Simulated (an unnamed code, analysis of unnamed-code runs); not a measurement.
# LiTaF6 (R-3): the host for defect calculations, part 3 of 3

Aim: the runs on the perfect crystal LiTaF6 (R-3) that a defect calculation needs first.

unnamed code; plane-wave PAW DFT, PBEsol; single point of the host's primitive cell on a dense mesh (the session's first sound run).

So far: The structure; Primitive cell on a dense mesh; Self-consistent run; Defect free supercell relaxed from its symmetric sites.

## Step 5: Defect free supercell relaxed from displaced atoms

This step: plane-wave PAW DFT, PBEsol; relaxation of the defect-free supercell from random displacements, a test of the host's stability (unnamed code).

File pristine.rattled/input.yaml:

```yaml
crystal:
  lattice:
    - [5.5633765402, 3.2120169766, 9.0933994807]
    - [-5.5633765402, 3.2120169766, 9.0933994807]
    - [0.0, -6.4240338527, 9.0933995162]
  atoms:
    - { symbol: Li, position: [0.25, 0.25, 0.25] }
    - { symbol: Ta, position: [0.0, 0.0, 0.0] }
    - { symbol: F, position: [0.3758207622, 0.1211114552, 0.3819911769] }
    - { symbol: F, position: [0.1211114552, 0.3819911769, 0.3758207622] }
    - { symbol: F, position: [0.3819911769, 0.3758207622, 0.1211114552] }
    - { symbol: F, position: [0.1241792378, 0.3788885448, 0.1180088231] }
    - { symbol: F, position: [0.3788885448, 0.1180088231, 0.1241792378] }
    - { symbol: F, position: [0.1180088231, 0.1241792378, 0.3788885448] }
    - { symbol: Li, position: [0.25, 0.25, 0.75] }
    - { symbol: Ta, position: [0.0, 0.0, 0.5] }
    - { symbol: F, position: [0.3758207622, 0.1211114552, 0.8819911769] }
    - { symbol: F, position: [0.1211114552, 0.3819911769, 0.8758207622] }
    - { symbol: F, position: [0.3819911769, 0.3758207622, 0.6211114552] }
    - { symbol: F, position: [0.1241792378, 0.3788885448, 0.6180088231] }
    - { symbol: F, position: [0.3788885448, 0.1180088231, 0.6241792378] }
    - { symbol: F, position: [0.1180088231, 0.1241792378, 0.8788885448] }
    - { symbol: Li, position: [0.25, 0.75, 0.25] }
    - { symbol: Ta, position: [0.0, 0.5, 0.0] }
    - { symbol: F, position: [0.3758207622, 0.6211114552, 0.3819911769] }
    - { symbol: F, position: [0.1211114552, 0.8819911769, 0.3758207622] }
    - { symbol: F, position: [0.3819911769, 0.8758207622, 0.1211114552] }
    - { symbol: F, position: [0.1241792378, 0.8788885448, 0.1180088231] }
    - { symbol: F, position: [0.3788885448, 0.6180088231, 0.1241792378] }
    - { symbol: F, position: [0.1180088231, 0.6241792378, 0.3788885448] }
    - { symbol: Li, position: [0.25, 0.75, 0.75] }
    - { symbol: Ta, position: [0.0, 0.5, 0.5] }
    - { symbol: F, position: [0.3758207622, 0.6211114552, 0.8819911769] }
    - { symbol: F, position: [0.1211114552, 0.8819911769, 0.8758207622] }
    - { symbol: F, position: [0.3819911769, 0.8758207622, 0.6211114552] }
    - { symbol: F, position: [0.1241792378, 0.8788885448, 0.6180088231] }
    - { symbol: F, position: [0.3788885448, 0.6180088231, 0.6241792378] }
    - { symbol: F, position: [0.1180088231, 0.6241792378, 0.8788885448] }
    - { symbol: Li, position: [0.75, 0.25, 0.25] }
    - { symbol: Ta, position: [0.5, 0.0, 0.0] }
    - { symbol: F, position: [0.8758207622, 0.1211114552, 0.3819911769] }
    - { symbol: F, position: [0.6211114552, 0.3819911769, 0.3758207622] }
    - { symbol: F, position: [0.8819911769, 0.3758207622, 0.1211114552] }
    - { symbol: F, position: [0.6241792378, 0.3788885448, 0.1180088231] }
    - { symbol: F, position: [0.8788885448, 0.1180088231, 0.1241792378] }
    - { symbol: F, position: [0.6180088231, 0.1241792378, 0.3788885448] }
    - { symbol: Li, position: [0.75, 0.25, 0.75] }
    - { symbol: Ta, position: [0.5, 0.0, 0.5] }
    - { symbol: F, position: [0.8758207622, 0.1211114552, 0.8819911769] }
    - { symbol: F, position: [0.6211114552, 0.3819911769, 0.8758207622] }
    - { symbol: F, position: [0.8819911769, 0.3758207622, 0.6211114552] }
    - { symbol: F, position: [0.6241792378, 0.3788885448, 0.6180088231] }
    - { symbol: F, position: [0.8788885448, 0.1180088231, 0.6241792378] }
    - { symbol: F, position: [0.6180088231, 0.1241792378, 0.8788885448] }
    - { symbol: Li, position: [0.75, 0.75, 0.25] }
    - { symbol: Ta, position: [0.5, 0.5, 0.0] }
    - { symbol: F, position: [0.8758207622, 0.6211114552, 0.3819911769] }
    - { symbol: F, position: [0.6211114552, 0.8819911769, 0.3758207622] }
    - { symbol: F, position: [0.8819911769, 0.8758207622, 0.1211114552] }
    - { symbol: F, position: [0.6241792378, 0.8788885448, 0.1180088231] }
    - { symbol: F, position: [0.8788885448, 0.6180088231, 0.1241792378] }
    - { symbol: F, position: [0.6180088231, 0.6241792378, 0.3788885448] }
    - { symbol: Li, position: [0.75, 0.75, 0.75] }
    - { symbol: Ta, position: [0.5, 0.5, 0.5] }
    - { symbol: F, position: [0.8758207622, 0.6211114552, 0.8819911769] }
    - { symbol: F, position: [0.6211114552, 0.8819911769, 0.8758207622] }
    - { symbol: F, position: [0.8819911769, 0.8758207622, 0.6211114552] }
    - { symbol: F, position: [0.6241792378, 0.8788885448, 0.6180088231] }
    - { symbol: F, position: [0.8788885448, 0.6180088231, 0.6241792378] }
    - { symbol: F, position: [0.6180088231, 0.6241792378, 0.8788885448] }
basis:
  ecutwfc: 420
  xc_grid: 2
hamiltonian:
  xc: pbesol
kpoints:
  mp_grid: { grid: [1, 1, 1] }
scf:
  occupations: { method: fermi_dirac, width: 0.01 }
  max_iter: 80
output:
  forces: true
relax:
  f_tol: 0.01
  max_steps: 120
  random_displacement: { amplitude: 0.08, seed: 9401 }
checkpoint:
  write: "../pristine.rattled.run"
  compress: false
  write_wavefunctions: false
  write_every: 100000
```

On the command line:

```console
dft run input.yaml --threads 4 --pin off --max-ram 7536MiB --backend cpu --events-out ev --progress --plain --runs-dir out
```

Numbers of over 12 decimals in the logs are rounded to 6 here.

Output:

```text
[...]
Crystal: 64 atoms, lattice volume = 974.976 Å³
Basis set: ecut = 420 eV, 19063 PW (Γ), exchange–correlation on 150×150×150 points (8 copies of the dense FFT grid, shifted against one another)
Bands: 296, of which v1, the nominal top of the filled ones, is band 232 counted from 1 (231 counted from 0)
Symmetry: 1 space group operations
k-points: 1
[...]
SCF iter   1: F=—  HF=-118568.274559 eV  |F-HF|=—  |Δ(HF+E_count)|=         —  Δρ=1.26e-2  dr2=1.09e0  ethr=1.77e-3  ⟨swp⟩=5.0  Hψ=987  notcnv=0  defer=41
[...]
SCF iter   9: F=-118567.996126 eV  HF=-118567.996126 eV  |F-HF|=1.04e-8  |Δ(HF+E_count)|=   5.74e-7  Δρ=3.26e-6  dr2=1.14e-7  ethr=5.39e-10  ⟨swp⟩=3.0  Hψ=723  notcnv=0
SCF 1 converged in 9 iterations: F = -118567.996126 eV  dr2 = 1.14e-7
[...]
relax step   1: F+E_penalty+E_count = -118567.99612635 eV  Δ(F+E_penalty+E_count) = +0.000e0 eV  max|allowed force component| = 5.834e0 eV/Å  Δτ_max = 0.0000 Å  (9 SCF iters, dr2 threshold 2.50e-6 eV, accepted)
[... the SCF cycles and remarks between the steps are left out from here to the last step ...]
relax step   2: F+E_penalty+E_count = -118570.59035671 eV  Δ(F+E_penalty+E_count) = -2.594e0 eV  max|allowed force component| = 1.747e0 eV/Å  Δτ_max = 0.0952 Å  (7 SCF iters, dr2 threshold 1.00e-4 eV, accepted)
relax step   3: F+E_penalty+E_count = -118570.95048907 eV  Δ(F+E_penalty+E_count) = -3.601e-1 eV  max|allowed force component| = 2.692e-2 eV/Å  Δτ_max = 0.1046 Å  (6 SCF iters, dr2 threshold 1.00e-4 eV, accepted)
relax step   4: F+E_penalty+E_count = -118570.95052681 eV  Δ(F+E_penalty+E_count) = -3.774e-5 eV  max|allowed force component| = 2.653e-2 eV/Å  Δτ_max = 0.0000 Å  (5 SCF iters, accepted)
SCF iter   1: F=—  HF=-118570.950211 eV  |F-HF|=—  |Δ(HF+E_count)|=         —  Δρ=8.16e-4  dr2=3.87e-3  ethr=1.06e-5  ⟨swp⟩=4.0  Hψ=815  notcnv=0  defer=39
[...]
SCF iter   7: F=-118570.952017 eV  HF=-118570.952017 eV  |F-HF|=1.98e-9  |Δ(HF+E_count)|=   7.04e-8  Δρ=1.43e-6  dr2=1.68e-8  ethr=2.16e-11  ⟨swp⟩=2.0  Hψ=970  notcnv=0
SCF 5 converged in 7 iterations: F = -118570.952017 eV  dr2 = 1.68e-8
relax step   5: F+E_penalty+E_count = -118570.95201748 eV  Δ(F+E_penalty+E_count) = -1.491e-3 eV  max|allowed force component| = 1.549e-3 eV/Å  Δτ_max = 0.0185 Å  (7 SCF iters, accepted)
SCF converged after 7 iterations
Free energy (F): -118570.952017 eV
[...]
Internal energy: -118570.952017 eV  (E = F + TS)
E sigma→0 (E₀):  -118570.952017 eV
Fermi energy:    2.220931 eV
[...]
--- Forces (eV/Å), atoms counted from 1 ---
  atom   1  Li    -0.00130376     0.00127476    -0.00079001
  atom   2  Ta     0.00017365    -0.00020184    -0.00000794
  atom   3  F      0.00002102     0.00060298    -0.00021883
  atom   4  F      0.00074797    -0.00025908    -0.00019301
  atom   5  F     -0.00058253     0.00035869    -0.00020326
  atom   6  F     -0.00002424     0.00017895     0.00061881
  atom   7  F     -0.00106553    -0.00010677    -0.00023104
  atom   8  F      0.00018989    -0.00022804     0.00005273
  atom   9  Li    -0.00007477    -0.00134910    -0.00019891
  atom  10  Ta     0.00022727    -0.00024190    -0.00009043
  atom  11  F     -0.00037774    -0.00023988    -0.00049231
  atom  12  F      0.00017619    -0.00024237    -0.00012618
  atom  13  F      0.00023316    -0.00007040     0.00034600
  atom  14  F      0.00019930    -0.00093299    -0.00022792
  atom  15  F     -0.00018083    -0.00005102     0.00029758
  atom  16  F      0.00000561    -0.00023863     0.00006939
  atom  17  Li     0.00048083     0.00020793    -0.00009213
  atom  18  Ta     0.00006838     0.00004263    -0.00004119
  atom  19  F     -0.00014098     0.00019335    -0.00022598
  atom  20  F      0.00036008    -0.00017571    -0.00051712
  atom  21  F      0.00018908    -0.00028108    -0.00004795
  atom  22  F      0.00049327    -0.00037359    -0.00011451
  atom  23  F     -0.00048463    -0.00001347     0.00043434
  atom  24  F      0.00055971    -0.00009554     0.00050256
  atom  25  Li     0.00043396     0.00071685    -0.00055546
  atom  26  Ta     0.00034061    -0.00039547    -0.00001829
  atom  27  F     -0.00071014     0.00041919     0.00006002
  atom  28  F     -0.00004366    -0.00017773    -0.00070620
  atom  29  F      0.00029384    -0.00018047     0.00033413
  atom  30  F      0.00070496    -0.00020887     0.00005689
  atom  31  F      0.00036293     0.00039397     0.00037484
  atom  32  F      0.00001356     0.00065479    -0.00020014
  atom  33  Li     0.00033316     0.00154878    -0.00070808
  atom  34  Ta    -0.00037587    -0.00011841    -0.00000104
  atom  35  F     -0.00002929    -0.00015386     0.00020443
  atom  36  F      0.00067528     0.00049420    -0.00036630
  atom  37  F     -0.00000242    -0.00036400    -0.00001398
  atom  38  F     -0.00020635    -0.00020784     0.00025704
  atom  39  F     -0.00006526    -0.00030177     0.00019225
  atom  40  F     -0.00021633     0.00018462     0.00047318
[...]
atom  53  F     -0.00021777    -0.00103459    -0.00032846
  atom  54  F     -0.00050301    -0.00011059     0.00048558
  atom  55  F     -0.00034924     0.00007046     0.00006580
  atom  56  F      0.00015837     0.00061773     0.00005209
  atom  57  Li    -0.00087810     0.00093305    -0.00023165
  atom  58  Ta     0.00008319    -0.00054723     0.00024243
  atom  59  F     -0.00011589     0.00006041    -0.00003977
  atom  60  F     -0.00023521     0.00049342     0.00010290
  atom  61  F      0.00013365    -0.00052633    -0.00046144
  atom  62  F      0.00007015     0.00061185     0.00031168
  atom  63  F     -0.00010397    -0.00026881    -0.00031061
  atom  64  F     -0.00023517     0.00049453     0.00049400
  max |Σ_I F_I| component: 1.72e-5 eV/Å
--- Relaxed structure (5 steps of the walk, 5 accepted, 0 SCFs on fresh bases) ---
  F+E_penalty+E_count = -118570.95201748 eV   max|allowed force component| = 1.549e-3 eV/Å
  atoms:
    - { symbol: Li, position: [0.251294, 0.249503, 0.249672] }
    - { symbol: Ta, position: [0.001268, -0.000234, -0.000540] }
    - { symbol: F, position: [0.375031, 0.121995, 0.383677] }
    - { symbol: F, position: [0.120748, 0.383666, 0.373518] }
    - { symbol: F, position: [0.383750, 0.374840, 0.120983] }
    - { symbol: F, position: [0.127365, 0.377111, 0.115584] }
    - { symbol: F, position: [0.381846, 0.115650, 0.125495] }
    - { symbol: F, position: [0.118734, 0.124339, 0.378217] }
    - { symbol: Li, position: [0.251283, 0.249732, 0.749426] }
    - { symbol: Ta, position: [0.001160, -0.000243, 0.499534] }
    - { symbol: F, position: [0.375652, 0.122425, 0.883113] }
    - { symbol: F, position: [0.122237, 0.384933, 0.872224] }
    - { symbol: F, position: [0.384667, 0.374023, 0.619074] }
    - { symbol: F, position: [0.127022, 0.377069, 0.615713] }
    - { symbol: F, position: [0.380245, 0.114332, 0.626897] }
    - { symbol: F, position: [0.117666, 0.125481, 0.879905] }
    - { symbol: Li, position: [0.251163, 0.749753, 0.249505] }
    - { symbol: Ta, position: [0.001245, 0.499576, -0.000380] }
    - { symbol: F, position: [0.378386, 0.619457, 0.380116] }
    - { symbol: F, position: [0.123887, 0.880507, 0.376627] }
    - { symbol: F, position: [0.383356, 0.875367, 0.120386] }
    - { symbol: F, position: [0.123988, 0.880108, 0.118908] }
    - { symbol: F, position: [0.378539, 0.618792, 0.122513] }
    - { symbol: F, position: [0.118949, 0.624184, 0.378512] }
    - { symbol: Li, position: [0.251108, 0.749662, 0.749697] }
    - { symbol: Ta, position: [0.001177, 0.499809, 0.499460] }
    - { symbol: F, position: [0.378154, 0.618884, 0.880546] }
    - { symbol: F, position: [0.125432, 0.881885, 0.875214] }
    - { symbol: F, position: [0.385079, 0.873588, 0.619351] }
    - { symbol: F, position: [0.124117, 0.880396, 0.618735] }
    - { symbol: F, position: [0.376901, 0.617537, 0.623915] }
    - { symbol: F, position: [0.117272, 0.625641, 0.879949] }
    - { symbol: Li, position: [0.751118, 0.249636, 0.249701] }
    - { symbol: Ta, position: [0.501337, -0.000464, -0.000474] }
    - { symbol: F, position: [0.878117, 0.119117, 0.380406] }
    - { symbol: F, position: [0.625164, 0.381888, 0.375325] }
    - { symbol: F, position: [0.885098, 0.373639, 0.119342] }
    - { symbol: F, position: [0.624295, 0.380131, 0.118730] }
    - { symbol: F, position: [0.877142, 0.117560, 0.123772] }
    - { symbol: F, position: [0.617334, 0.125517, 0.379847] }
    - { symbol: Li, position: [0.751203, 0.249681, 0.749518] }
    - { symbol: Ta, position: [0.501191, -0.000435, 0.499614] }
    - { symbol: F, position: [0.878638, 0.119442, 0.879927] }
    - { symbol: F, position: [0.623887, 0.380240, 0.876734] }
    - { symbol: F, position: [0.883293, 0.375549, 0.620382] }
    - { symbol: F, position: [0.623695, 0.380015, 0.619140] }
    - { symbol: F, position: [0.878458, 0.119165, 0.622295] }
    - { symbol: F, position: [0.619354, 0.123667, 0.878650] }
    - { symbol: Li, position: [0.751220, 0.749645, 0.249503] }
    - { symbol: Ta, position: [0.501227, 0.499510, -0.000366] }
    - { symbol: F, position: [0.875356, 0.622586, 0.383176] }
    - { symbol: F, position: [0.622115, 0.884928, 0.372212] }
    - { symbol: F, position: [0.884875, 0.874057, 0.118952] }
    - { symbol: F, position: [0.627089, 0.876655, 0.115888] }
    - { symbol: F, position: [0.880275, 0.614244, 0.126999] }
    - { symbol: F, position: [0.617520, 0.625373, 0.380114] }
    - { symbol: Li, position: [0.751263, 0.749508, 0.749655] }
    - { symbol: Ta, position: [0.501065, 0.499734, 0.499602] }
    - { symbol: F, position: [0.875186, 0.621989, 0.883576] }
    - { symbol: F, position: [0.620848, 0.883300, 0.873664] }
    - { symbol: F, position: [0.883618, 0.875161, 0.620852] }
    - { symbol: F, position: [0.627229, 0.877134, 0.615661] }
    - { symbol: F, position: [0.881650, 0.615925, 0.625441] }
    - { symbol: F, position: [0.618793, 0.624088, 0.878303] }
```

The job ended after 32 s (4 threads of Arm Neoverse V1, shared host; peak memory 1.2 GiB).

Step by step:

```csv
step,energy less that of the first step (eV),largest force component (eV/Å)
1,0.0000,5.8335
2,-2.5942,1.7468
3,-2.9544,0.0269
4,-2.9544,0.0265
5,-2.9559,0.0015
```

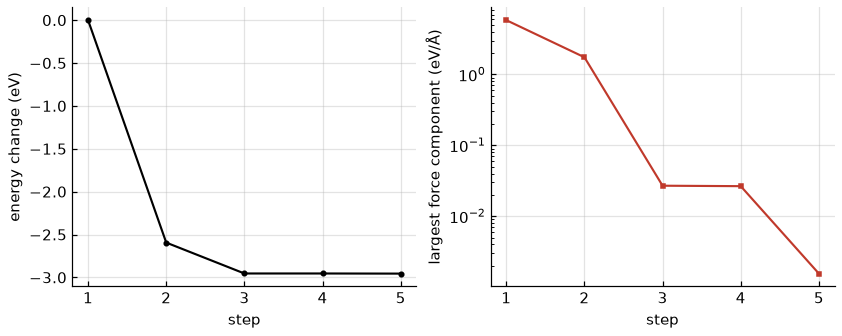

Energy and largest force along the relaxation.

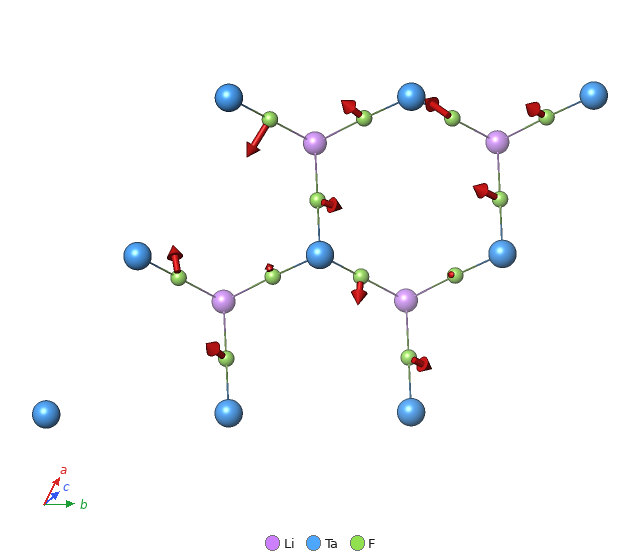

Displacements in the relaxation from the typed sites, exaggerated, the mean shift taken out; the longest in the cell stands for 0.04 Å. Drawn is a slice 4 Å thick, seen along the normal of the ab plane. Bonds to atoms that aren't drawn are left out.

The atoms that moved most (Å, from the sites as typed, ahead of the random displacement, the mean shift of all atoms taken out):

```csv
atom,dx,dy,dz,length
F55,0.020,-0.031,0.000,0.037
F15,0.019,-0.031,0.000,0.036
F52,-0.019,0.030,-0.001,0.036
F12,-0.019,0.031,0.000,0.036
F31,-0.017,-0.012,-0.029,0.035
F28,0.016,0.012,0.029,0.035
F39,-0.016,-0.010,-0.028,0.033
F36,0.014,0.010,0.028,0.033
```

The relaxation ends 46 meV an atom lower than the displaced start, with a largest force component of 0.0015 eV/Å.

## Step 6: Outcome

| Quantity | Value |
| --- | --- |
| supercell relaxed in its symmetry less the displaced and relaxed one | 0.000 eV |
| energy an atom at the zone centre alone less that on the dense mesh | 0.002 eV |

What this shows: Step 5: The energy fell by 2.956 eV from the randomly displaced start; against the sites as typed, F55 ends farthest off, by 0.04 Å, once the mean shift is taken out. The displaced cell ends within 0.01 eV of the symmetric one relaxed in its symmetry, so no lower structure shows in this supercell. All at zero temperature.

[Logs are printed without paths, hosts, clocks, repeated set-up lines and the standing remarks that a program may print on its own settings, such as how far it seeks lower states.]

[Hosts, paths, dates, database ids (printed as entryN), source tags and the programs' standing remarks are cut or masked in the printed files.]

[Runs of the host that timed out are not shown.]

[For some hosts the program warned that the k-mesh of the response run may be too coarse for force constants and the static dielectric constant; such warnings are not always shown.]
